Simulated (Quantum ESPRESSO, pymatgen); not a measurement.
# Lattice constants of PbSe: measured and computed

Clausthalite (PbSe) (space group Fm3̄m, No. 225), with a = 6.121 Å, as measured (doi:10.1107/S0108270187091509). The cell and the atoms were relaxed at zero pressure with seven functionals in Quantum ESPRESSO.

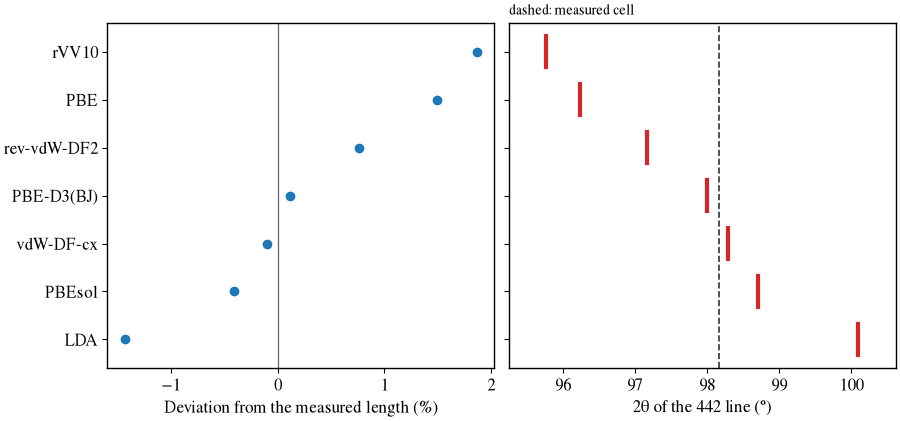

vdW-DF-cx and PBE-D3(BJ) come closest to the measured volume (−0.3 % and +0.4 %); LDA gives the smallest cell (−4.2 %) and rVV10 the largest (+5.7 %). LDA, PBEsol and PBE follow in their usual order: LDA binds most strongly, PBE least. The dispersion correction in PBE-D3(BJ) makes the cell's volume 4.0 % smaller than with PBE alone. In a powder pattern that matters: with Cu Kα radiation (1.5418 Å) the (442) line stands at 98.16° for the measured cell and between 95.77° and 100.10° for the computed ones, a smaller cell giving the larger angle. The computed cells leave out thermal expansion and zero-point motion, which usually make a real cell slightly larger; it was measured at 298 K.

| functional | a (Å) | volume (%) |
| --- | --- | --- |
| measured | 6.121 |  |
| LDA | 6.034 | −4.2 |
| PBEsol | 6.096 | −1.2 |
| vdW-DF-cx | 6.115 | −0.3 |
| PBE-D3(BJ) | 6.129 | +0.4 |
| rev-vdW-DF2 | 6.168 | +2.3 |
| PBE | 6.213 | +4.5 |
| rVV10 | 6.236 | +5.7 |

Run times and hardware (PbSe), on shared hosts:

| program | run | level | atoms | k-mesh | cutoff | hardware | wall time |
| --- | --- | --- | --- | --- | --- | --- | --- |
| pymatgen | X-ray powder pattern | – | – | – | – | 4 threads of Arm Neoverse V1 | 2 s |
| Quantum ESPRESSO's pw.x | cell relaxation | PBE | 2 | 8×8×8 | 544.2 eV | 4 MPI ranks of Arm Neoverse N1 | 43 s |
| Quantum ESPRESSO's pw.x | cell relaxation | PBEsol | 2 | 8×8×8 | 544.2 eV | 4 MPI ranks of Arm Neoverse N1 | 36 s |
| Quantum ESPRESSO's pw.x | cell relaxation | LDA | 2 | 8×8×8 | 544.2 eV | 4 MPI ranks of Arm Neoverse N1 | 38 s |
| Quantum ESPRESSO's pw.x | cell relaxation | PBE-D3(BJ) | 2 | 8×8×8 | 544.2 eV | 4 MPI ranks of Arm Neoverse N1 | 32 s |
| Quantum ESPRESSO's pw.x | cell relaxation | vdW-DF-cx | 2 | 8×8×8 | 544.2 eV | 4 MPI ranks of Arm Neoverse N1 | 78 s |
| Quantum ESPRESSO's pw.x | cell relaxation | rVV10 | 2 | 8×8×8 | 544.2 eV | 4 MPI ranks of Arm Neoverse N1 | 67 s |
| Quantum ESPRESSO's pw.x | cell relaxation | rev-vdW-DF2 | 2 | 8×8×8 | 544.2 eV | 4 MPI ranks of Arm Neoverse N1 | 90 s |

[This study's Quantum ESPRESSO runs used version 7.5.]
